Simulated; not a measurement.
## Run report: Ti3AlSi6F2, geometry relaxation (part 1 of 4)

The run: geometry relaxation of Ti3AlSi6F2 (slab, 12 atoms in the cell). Method and program: DFT r2SCAN, scalar-relativistic, plane waves, PAW, no spin polarisation.

The structure derives from an entry of the Crystallography Open Database. The input holds or restrains some coordinates. Forces given for the steps count only the free coordinates. It belongs to a series of runs on one base structure; here: AlF2 put at a hollow Ti-Si-Si site. Figures and captions count atoms from 1; the log counts them from 0 in places.

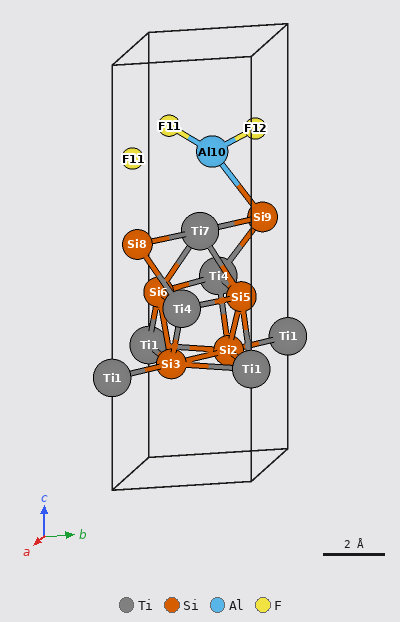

The input geometry (ball-and-stick view of the cell of the calculation, with the vacuum cut short, seen slightly off an axis; atoms are numbered from 1 in the order of the input). An atom can appear more than once, as a periodic image.

Input file:
```yaml
crystal:
  lattice:
    - [4.7597362629, 0.0, 0.0]
    - [-2.3588725787, 4.134103222, 0.0]
    - [0.0, 0.0, 24.0881108956]
  atoms:
    - { symbol: Ti, position: [0.0, 0.0, 0.3528711752] }
    - { symbol: Si, position: [0.3373300282, 0.6626699718, 0.3528711752] }
    - { symbol: Si, position: [0.6626699718, 0.3373300282, 0.3528711752] }
    - { symbol: Ti, position: [0.0, 0.5, 0.4444367065] }
    - { symbol: Si, position: [0.6589549322, 0.8388998935, 0.4414748999] }
    - { symbol: Si, position: [0.3410450678, 0.1611001065, 0.4414748999] }
    - { symbol: Ti, position: [0.5, 0.5, 0.5306610391] }
    - { symbol: Si, position: [0.8218503474, 0.1349505525, 0.5313281549] }
    - { symbol: Si, position: [0.1781496526, 0.8650494475, 0.5313281549] }
    - { symbol: Al, position: [0.1666666667, 0.5, 0.6276412286] }
    - { symbol: F, position: [0.0318633635, 0.1547764111, 0.662098061] }
    - { symbol: F, position: [0.3014699698, 0.8452235889, 0.662098061] }
basis:
  ecutwfc: 500
kpoints:
  mp_grid: { grid: [7, 7, 1] }
hamiltonian:
  xc: r2scan
scf:
  occupations: { method: gaussian, width: 0.1 }
output:
  forces: true
  eigenvalues: true
  write_density: true
  write_potential: true
  elf: true
  volumetric_format: npy
relax:
  adjacent_minimum: "off"
  f_tol: 0.03
  max_steps: 70
  constraints: [{ sites: [0, 1, 2] }]
efield:
  axis: 3
  dipole_correction: true
  ramp_width: 0.04
```

Run as:
```bash
dft run input.yaml --threads 4 --pin off --max-ram 10240MiB --backend cpu --events-out ev --progress --plain --runs-dir out
```

What the program printed:
```
Engine: dft, x86_64-unknown-linux-gnu
Pseudopotentials: kind: paw
Pseudopotential: Ti, paw, valence charge 12, recommended cutoff 500 eV (meta_gga), Ti.paw
Pseudopotential: Si, paw, valence charge 4, recommended cutoff 500 eV (meta_gga), Si.paw
Pseudopotential: Al, paw, valence charge 3, recommended cutoff 500 eV (meta_gga), Al.paw
Pseudopotential: F, paw, valence charge 7, recommended cutoff 500 eV (meta_gga), F.paw
Functional definition: r2SCAN
  parameter k0 = 0.174
  parameter k1 = 0.065
  parameter a1 = 4.9479
  exchange = r2scan_x(k0 = k0, k1 = k1, a1 = a1)
  correlation = r2scan_c
Crystal: 12 atoms, lattice volume = 473.988 Å³
Basis set: ecut = 500 eV, 11997 PW (Γ), exchange–correlation on 144×144×720 points (64 copies of the dense FFT grid, shifted against one another)
Bands: 51, of which v1, the nominal top of the filled ones, is band 39 counted from 1 (38 counted from 0)
Symmetry: 1 space group operations
Space group: P1 (ITA 1), of the structure as read, at distance tolerance 7.8e-5 Å
k-points: 25 of 49 (time reversal used)
Non-local potential: Ti, projectors of the file, l = 0: 3, l = 1: 2, l = 2: 3, l = 3: 1
Non-local potential: Si, projectors of the file, l = 0: 2, l = 1: 2, l = 2: 2
Non-local potential: Al, projectors of the file, l = 0: 2, l = 1: 2, l = 2: 1
Non-local potential: F, projectors of the file, l = 0: 2, l = 1: 2, l = 2: 1
PAW form: soft (Blöchl's): semilocal exchange-correlation on the pseudo side does not see the compensation charge
PAW frozen core: Ti, regenerated for the run's functional (the file was generated under x = pbe(κ = 0.804, μ = 0.2195149727645171), c = pbe(β = 0.06672455060314922))
PAW frozen core: Si, regenerated for the run's functional (the file was generated under x = pbe(κ = 0.804, μ = 0.2195149727645171), c = pbe(β = 0.06672455060314922))
PAW frozen core: Al, regenerated for the run's functional (the file was generated under x = pbe(κ = 0.804, μ = 0.2195149727645171), c = pbe(β = 0.06672455060314922))
PAW frozen core: F, regenerated for the run's functional (the file was generated under x = pbe(κ = 0.804, μ = 0.2195149727645171), c = pbe(β = 0.06672455060314922))
PAW one-centre angular grid: Ti, 590 points (default); XC on 160 Gauss nodes
PAW one-centre angular grid: Si, 302 points (default); XC on 160 Gauss nodes
PAW one-centre angular grid: Al, 302 points (default); XC on 160 Gauss nodes
PAW one-centre angular grid: F, 302 points (default); XC on 160 Gauss nodes
Initial density: superposition of atomic densities (neutral atoms: chi_scale 0, normalization atom), corrected by the library's trained network
Initial wavefunctions: pseudopotential atomic-orbital guess
Functional: x = r2scan, c = r2scan; τ floored in thin density (d = 2e-4 eV/Å³)
SCF iter   1: F=—  HF=-13509.269145 eV  |F-HF|=—  |Δ(HF+E_count)|=         —  Δρ=7.82e-3  dr2=4.69e-1  dr2_τ=1.81e-1  ethr=1.77e-3  p=-0.276 e·Å  D=-1.05e-1 V/Å  ΔV_dip=2.54 eV  dr2_dipole=9.67e-3  V_vac-E_F(+/−)=6.35/3.81 eV  ⟨swp⟩=8.8  Hψ=7040  notcnv=0
efield: sawtooth ramp at fractional position 0.9875 (placed from the atoms, in the widest stretch of the axis that holds none; the zero of the levels goes with the place), width 0.0400; the density the first Hamiltonian is built on has a dipole p = -0.276 e·Å; the dipole correction subtracts the counter field D = -1.05e-1 V/Å, which shifts the + side's vacuum level by +2.54 eV against the − side's; the planar-averaged density in the ramp window peaks in size at 6.9e-6 e/Å³
preconditioner: auto → LDOS  [metal: Δε(μ)=0.011 eV  Ē_g=6.565 eV  σ=0.100 eV  W_gap=0.06  n_scr=80 (ndim 8)  ℏωp=11.9 eV  f_vac=0.561  D(μ)=6.87/eV (n_scr^D=42)  β→1.0]
SCF iter   2: F=—  HF=-13509.453800 eV  |F-HF|=—  |Δ(HF+E_count)|=   1.85e-1  Δρ=4.82e-3  dr2=8.37e-2  dr2_τ=1.09e-2  ethr=6.09e-4  p=-0.325 e·Å  D=-1.24e-1 V/Å  ΔV_dip=2.99 eV  dr2_dipole=6.72e-4  V_vac-E_F(+/−)=6.81/3.82 eV  ⟨swp⟩=2.3  Hψ=2538  notcnv=0  defer=122
SCF iter   3: F=—  HF=-13509.445138 eV  |F-HF|=—  |Δ(HF+E_count)|=   8.66e-3  Δρ=2.06e-3  dr2=1.93e-2  dr2_τ=8.60e-4  ethr=1.09e-4  p=-0.333 e·Å  D=-1.27e-1 V/Å  ΔV_dip=3.07 eV  dr2_dipole=2.30e-4  V_vac-E_F(+/−)=6.88/3.82 eV  ⟨swp⟩=3.8  Hψ=3075  notcnv=0  defer=122
SCF iter   4: F=—  HF=-13509.443046 eV  |F-HF|=—  |Δ(HF+E_count)|=   2.09e-3  Δρ=6.73e-4  dr2=3.27e-3  dr2_τ=8.70e-5  ethr=2.51e-5  p=-0.330 e·Å  D=-1.26e-1 V/Å  ΔV_dip=3.03 eV  dr2_dipole=9.54e-6  V_vac-E_F(+/−)=6.87/3.83 eV  ⟨swp⟩=2.0  Hψ=1814  notcnv=0  defer=116
SCF iter   5: F=—  HF=-13509.442815 eV  |F-HF|=—  |Δ(HF+E_count)|=   2.32e-4  Δρ=1.44e-4  dr2=1.38e-4  dr2_τ=7.58e-6  ethr=4.24e-6  p=-0.331 e·Å  D=-1.26e-1 V/Å  ΔV_dip=3.05 eV  dr2_dipole=1.38e-6  V_vac-E_F(+/−)=6.89/3.85 eV  ⟨swp⟩=2.9  Hψ=2299  notcnv=0  defer=110
SCF iter   6: F=-13509.442880 eV  HF=-13509.442880 eV  |F-HF|=3.03e-7  |Δ(HF+E_count)|=   6.52e-5  Δρ=4.84e-5  dr2=1.50e-5  dr2_τ=7.64e-7  ethr=2.92e-8  p=-0.329 e·Å  D=-1.26e-1 V/Å  ΔV_dip=3.03 eV  dr2_dipole=2.11e-11  V_vac-E_F(+/−)=6.89/3.86 eV  ⟨swp⟩=25.3  Hψ=15455  notcnv=0
SCF 1 converged in 6 iterations: F = -13509.442880 eV  dr2 = 1.50e-5
  greatest PAW one-centre occupation: 1.001 electrons in one spin orbital (limit 2), on the Ti atom at site 3 (counted from 0), in its partial waves of l = 1
relax step   1: F+E_penalty+E_count = -13509.44288031 eV  Δ(F+E_penalty+E_count) = +0.000e0 eV  max|allowed force component| = 8.553e-1 eV/Å  Δτ_max = 0.0000 Å  (6 SCF iters, dr2 threshold 2.25e-5 eV, accepted)
Initial density: handed on by an earlier stage of this run
Initial wavefunctions: those handed on with the density
iter 1 solved again at ethr=5.48e-4 eV; its pass at ethr=3.10e-3 eV (dr2=4.22e-1 eV) is discarded
SCF iter   1: F=—  HF=-13509.642978 eV  |F-HF|=—  |Δ(HF+E_count)|=         —  Δρ=6.81e-3  dr2=4.25e-1  dr2_τ=2.95e0  ethr=5.48e-4  p=-0.329 e·Å  D=-1.26e-1 V/Å  ΔV_dip=3.03 eV  dr2_dipole=5.31e-2  V_vac-E_F(+/−)=6.88/3.85 eV  ⟨swp⟩=1.3  Hψ=4842  notcnv=0  defer=112
efield: sawtooth ramp at fractional position 0.9875 (handed on by an earlier solve), width 0.0400; the density the first Hamiltonian is built on has a dipole p = -0.329 e·Å; the dipole correction subtracts the counter field D = -1.26e-1 V/Å, which shifts the + side's vacuum level by +3.03 eV against the − side's; the planar-averaged density in the ramp window peaks in size at 1.6e-6 e/Å³
preconditioner: auto → LDOS  [metal: Δε(μ)=0.027 eV  Ē_g=6.405 eV  σ=0.100 eV  W_gap=0.15  n_scr=80 (ndim 8)  ℏωp=11.9 eV  f_vac=0.558  D(μ)=6.61/eV (n_scr^D=30)  β→1.0]
SCF iter   2: F=—  HF=-13509.618818 eV  |F-HF|=—  |Δ(HF+E_count)|=   2.42e-2  Δρ=4.43e-3  dr2=9.77e-2  dr2_τ=6.49e-3  ethr=5.48e-4  p=-0.340 e·Å  D=-1.30e-1 V/Å  ΔV_dip=3.13 eV  dr2_dipole=1.22e-3  V_vac-E_F(+/−)=6.99/3.86 eV  ⟨swp⟩=3.0  Hψ=2250  notcnv=0  defer=112
SCF iter   3: F=—  HF=-13509.592597 eV  |F-HF|=—  |Δ(HF+E_count)|=   2.62e-2  Δρ=1.01e-3  dr2=3.51e-3  dr2_τ=3.43e-4  ethr=1.27e-4  p=-0.331 e·Å  D=-1.26e-1 V/Å  ΔV_dip=3.04 eV  dr2_dipole=1.76e-4  V_vac-E_F(+/−)=6.90/3.86 eV  ⟨swp⟩=2.6  Hψ=1899  notcnv=0  defer=112
SCF iter   4: F=—  HF=-13509.592019 eV  |F-HF|=—  |Δ(HF+E_count)|=   5.78e-4  Δρ=3.71e-4  dr2=3.63e-4  dr2_τ=3.48e-5  ethr=4.55e-6  p=-0.323 e·Å  D=-1.23e-1 V/Å  ΔV_dip=2.97 eV  dr2_dipole=3.04e-8  V_vac-E_F(+/−)=6.83/3.86 eV  ⟨swp⟩=3.0  Hψ=2312  notcnv=0  defer=104
SCF iter   5: F=-13509.592035 eV  HF=-13509.592040 eV  |F-HF|=4.13e-6  |Δ(HF+E_count)|=   2.09e-5  Δρ=7.40e-5  dr2=3.03e-5  dr2_τ=1.66e-6  ethr=5.94e-8  p=-0.323 e·Å  D=-1.23e-1 V/Å  ΔV_dip=2.97 eV  dr2_dipole=6.62e-7  V_vac-E_F(+/−)=6.83/3.86 eV  ⟨swp⟩=25.1  Hψ=15560  notcnv=0
SCF 2 converged in 5 iterations: F = -13509.592035 eV  dr2 = 3.03e-5
  Residual-converged pass: ⟨swp⟩=1.0  Hψ=1376  notcnv=0  max |occ|·‖R‖ = 7.1e-9 eV (tolerance 1.0e-8 eV)  dr2=3.03e-5  dr2_τ=1.66e-6  dr2_onsite=1.09e-6  max |Δocc| = 5.6e-11
relax step   2: F+E_penalty+E_count = -13509.59203549 eV  Δ(F+E_penalty+E_count) = -1.492e-1 eV  max|allowed force component| = 5.408e-1 eV/Å  Δτ_max = 0.1946 Å  (5 SCF iters, dr2 threshold 4.57e-5 eV, accepted)
[... from here on the SCF iterations and repeated set-up lines of each step are left out, up to the last step ...]
SCF 3 converged in 6 iterations: F = -13509.671281 eV  dr2 = 7.06e-6
relax step   3: F+E_penalty+E_count = -13509.67128060 eV  Δ(F+E_penalty+E_count) = -7.925e-2 eV  max|allowed force component| = 3.212e-1 eV/Å  Δτ_max = 0.2000 Å  (6 SCF iters, dr2 threshold 1.83e-5 eV, accepted)
SCF 4 converged in 6 iterations: F = -13509.739486 eV  dr2 = 9.23e-6
relax step   4: F+E_penalty+E_count = -13509.73948591 eV  Δ(F+E_penalty+E_count) = -6.821e-2 eV  max|allowed force component| = 1.742e-1 eV/Å  Δτ_max = 0.1928 Å  (6 SCF iters, dr2 threshold 3.64e-5 eV, accepted)
SCF 5 converged in 6 iterations: F = -13509.761427 eV  dr2 = 2.32e-6
relax step   5: F+E_penalty+E_count = -13509.76142739 eV  Δ(F+E_penalty+E_count) = -2.194e-2 eV  max|allowed force component| = 1.829e-1 eV/Å  Δτ_max = 0.1954 Å  (6 SCF iters, dr2 threshold 8.93e-6 eV, accepted)
SCF 6 converged in 6 iterations: F = -13509.769566 eV  dr2 = 1.49e-6
relax step   6: F+E_penalty+E_count = -13509.76956604 eV  Δ(F+E_penalty+E_count) = -8.139e-3 eV  max|allowed force component| = 3.794e-1 eV/Å  Δτ_max = 0.1948 Å  (6 SCF iters, dr2 threshold 9.84e-6 eV, accepted)
SCF 7 converged in 5 iterations: F = -13509.781942 eV  dr2 = 1.64e-5
relax step   7: F+E_penalty+E_count = -13509.78194238 eV  Δ(F+E_penalty+E_count) = -1.238e-2 eV  max|allowed force component| = 1.830e-1 eV/Å  Δτ_max = 0.1267 Å  (5 SCF iters, dr2 threshold 1.00e-4 eV, accepted)
SCF 8 converged in 6 iterations: F = -13509.792230 eV  dr2 = 4.04e-6
relax step   8: F+E_penalty+E_count = -13509.79223002 eV  Δ(F+E_penalty+E_count) = -1.029e-2 eV  max|allowed force component| = 3.067e-1 eV/Å  Δτ_max = 0.1952 Å  (6 SCF iters, dr2 threshold 7.79e-6 eV, accepted)
SCF 9 converged in 6 iterations: F = -13509.794307 eV  dr2 = 4.74e-6
relax step   9: F+E_penalty+E_count = -13509.79430710 eV  Δ(F+E_penalty+E_count) = -2.077e-3 eV  max|allowed force component| = 5.286e-1 eV/Å  Δτ_max = 0.1922 Å  (6 SCF iters, dr2 threshold 2.19e-5 eV, accepted)
SCF 10 converged in 5 iterations: F = -13509.806589 eV  dr2 = 5.84e-6
relax step  10: F+E_penalty+E_count = -13509.80658893 eV  Δ(F+E_penalty+E_count) = -1.228e-2 eV  max|allowed force component| = 1.038e-1 eV/Å  Δτ_max = 0.0802 Å  (5 SCF iters, dr2 threshold 1.00e-4 eV, accepted)
SCF 11 converged in 8 iterations: F = -13509.814130 eV  dr2 = 6.14e-8
relax step  11: F+E_penalty+E_count = -13509.81413017 eV  Δ(F+E_penalty+E_count) = -7.541e-3 eV  max|allowed force component| = 9.327e-2 eV/Å  Δτ_max = 0.1070 Å  (8 SCF iters, accepted)
SCF 12 converged in 9 iterations: F = -13509.817298 eV  dr2 = 3.20e-9
relax step  12: F+E_penalty+E_count = -13509.81729813 eV  Δ(F+E_penalty+E_count) = -3.168e-3 eV  max|allowed force component| = 1.375e-1 eV/Å  Δτ_max = 0.1010 Å  (9 SCF iters, accepted)
SCF 13 converged in 5 iterations: F = -13509.819316 eV  dr2 = 1.00e-5
relax step  13: F+E_penalty+E_count = -13509.81931628 eV  Δ(F+E_penalty+E_count) = -2.018e-3 eV  max|allowed force component| = 5.852e-2 eV/Å  Δτ_max = 0.0732 Å  (5 SCF iters, dr2 threshold 1.53e-5 eV, accepted)
SCF 14 converged in 8 iterations: F = -13509.820525 eV  dr2 = 2.33e-8
relax step  14: F+E_penalty+E_count = -13509.82052500 eV  Δ(F+E_penalty+E_count) = -1.209e-3 eV  max|allowed force component| = 1.033e-1 eV/Å  Δτ_max = 0.0903 Å  (8 SCF iters, accepted)
SCF 15 converged in 6 iterations: F = -13509.822362 eV  dr2 = 1.93e-7
relax step  15: F+E_penalty+E_count = -13509.82236160 eV  Δ(F+E_penalty+E_count) = -1.837e-3 eV  max|allowed force component| = 9.049e-2 eV/Å  Δτ_max = 0.0446 Å  (6 SCF iters, dr2 threshold 1.93e-6 eV, accepted)
SCF 16 converged in 7 iterations: F = -13509.827996 eV  dr2 = 1.33e-6
relax step  16: F+E_penalty+E_count = -13509.82799599 eV  Δ(F+E_penalty+E_count) = -5.634e-3 eV  max|allowed force component| = 1.015e-1 eV/Å  Δτ_max = 0.1931 Å  (7 SCF iters, dr2 threshold 6.29e-6 eV, accepted)
SCF 17 converged in 7 iterations: F = -13509.839167 eV  dr2 = 1.45e-6
relax step  17: F+E_penalty+E_count = -13509.83916660 eV  Δ(F+E_penalty+E_count) = -1.117e-2 eV  max|allowed force component| = 1.233e-1 eV/Å  Δτ_max = 0.1952 Å  (7 SCF iters, dr2 threshold 7.91e-6 eV, accepted)
SCF 18 converged in 6 iterations: F = -13509.860210 eV  dr2 = 1.45e-5
relax step  18: F+E_penalty+E_count = -13509.86021049 eV  Δ(F+E_penalty+E_count) = -2.104e-2 eV  max|allowed force component| = 1.374e-1 eV/Å  Δτ_max = 0.1950 Å  (6 SCF iters, dr2 threshold 1.52e-5 eV, accepted)
SCF 19 converged in 6 iterations: F = -13509.898217 eV  dr2 = 1.13e-5
relax step  19: F+E_penalty+E_count = -13509.89821676 eV  Δ(F+E_penalty+E_count) = -3.801e-2 eV  max|allowed force component| = 1.294e-1 eV/Å  Δτ_max = 0.1954 Å  (6 SCF iters, dr2 threshold 1.89e-5 eV, accepted)
SCF 20 converged in 6 iterations: F = -13509.953614 eV  dr2 = 1.45e-5
relax step  20: F+E_penalty+E_count = -13509.95361433 eV  Δ(F+E_penalty+E_count) = -5.540e-2 eV  max|allowed force component| = 2.809e-1 eV/Å  Δτ_max = 0.1948 Å  (6 SCF iters, dr2 threshold 1.48e-5 eV, accepted)
SCF 21 converged in 6 iterations: F = -13510.039066 eV  dr2 = 8.81e-6
relax step  21: F+E_penalty+E_count = -13510.03906636 eV  Δ(F+E_penalty+E_count) = -8.545e-2 eV  max|allowed force component| = 3.440e-1 eV/Å  Δτ_max = 0.1948 Å  (6 SCF iters, dr2 threshold 7.00e-5 eV, accepted)
SCF 22 converged in 6 iterations: F = -13510.157931 eV  dr2 = 1.42e-5
relax step  22: F+E_penalty+E_count = -13510.15793075 eV  Δ(F+E_penalty+E_count) = -1.189e-1 eV  max|allowed force component| = 3.716e-1 eV/Å  Δτ_max = 0.1949 Å  (6 SCF iters, dr2 threshold 1.00e-4 eV, accepted)
SCF 23 converged in 6 iterations: F = -13510.287151 eV  dr2 = 9.96e-6
relax step  23: F+E_penalty+E_count = -13510.28715115 eV  Δ(F+E_penalty+E_count) = -1.292e-1 eV  max|allowed force component| = 3.664e-1 eV/Å  Δτ_max = 0.1986 Å  (6 SCF iters, dr2 threshold 1.00e-4 eV, accepted)
SCF 24 converged in 6 iterations: F = -13510.384753 eV  dr2 = 7.57e-6
relax step  24: F+E_penalty+E_count = -13510.38475321 eV  Δ(F+E_penalty+E_count) = -9.760e-2 eV  max|allowed force component| = 2.492e-1 eV/Å  Δτ_max = 0.1950 Å  (6 SCF iters, dr2 threshold 1.00e-4 eV, accepted)
SCF 25 converged in 6 iterations: F = -13510.446575 eV  dr2 = 1.12e-5
relax step  25: F+E_penalty+E_count = -13510.44657518 eV  Δ(F+E_penalty+E_count) = -6.182e-2 eV  max|allowed force component| = 1.781e-1 eV/Å  Δτ_max = 0.1949 Å  (6 SCF iters, dr2 threshold 2.87e-5 eV, accepted)
SCF 26 converged in 6 iterations: F = -13510.488922 eV  dr2 = 3.01e-6
relax step  26: F+E_penalty+E_count = -13510.48892210 eV  Δ(F+E_penalty+E_count) = -4.235e-2 eV  max|allowed force component| = 1.669e-1 eV/Å  Δτ_max = 0.2000 Å  (6 SCF iters, dr2 threshold 1.47e-5 eV, accepted)
SCF 27 converged in 6 iterations: F = -13510.549653 eV  dr2 = 1.09e-5
relax step  27: F+E_penalty+E_count = -13510.54965320 eV  Δ(F+E_penalty+E_count) = -6.073e-2 eV  max|allowed force component| = 2.828e-1 eV/Å  Δτ_max = 0.1951 Å  (6 SCF iters, dr2 threshold 1.42e-5 eV, accepted)
SCF 28 converged in 6 iterations: F = -13510.622533 eV  dr2 = 5.00e-6
relax step  28: F+E_penalty+E_count = -13510.62253325 eV  Δ(F+E_penalty+E_count) = -7.288e-2 eV  max|allowed force component| = 3.624e-1 eV/Å  Δτ_max = 0.1973 Å  (6 SCF iters, dr2 threshold 7.02e-5 eV, accepted)
SCF 29 converged in 5 iterations: F = -13510.684616 eV  dr2 = 3.97e-5
relax step  29: F+E_penalty+E_count = -13510.68461610 eV  Δ(F+E_penalty+E_count) = -6.208e-2 eV  max|allowed force component| = 3.630e-1 eV/Å  Δτ_max = 0.1949 Å  (5 SCF iters, dr2 threshold 1.00e-4 eV, accepted)
SCF 30 converged in 6 iterations: F = -13510.718306 eV  dr2 = 5.57e-6
relax step  30: F+E_penalty+E_count = -13510.71830606 eV  Δ(F+E_penalty+E_count) = -3.369e-2 eV  max|allowed force component| = 5.694e-1 eV/Å  Δτ_max = 0.1934 Å  (6 SCF iters, dr2 threshold 1.00e-4 eV, accepted)
SCF 31 converged in 6 iterations: F = -13510.736086 eV  dr2 = 3.58e-6
```

The r2SCAN relaxation behind this (12 atoms in its input) needed 17 min of wall time on 4 threads of Intel Xeon Platinum 8488C (Sapphire Rapids), with a peak memory of 2.3 GiB. The host was shared, so the time is rough. The program was a development build.
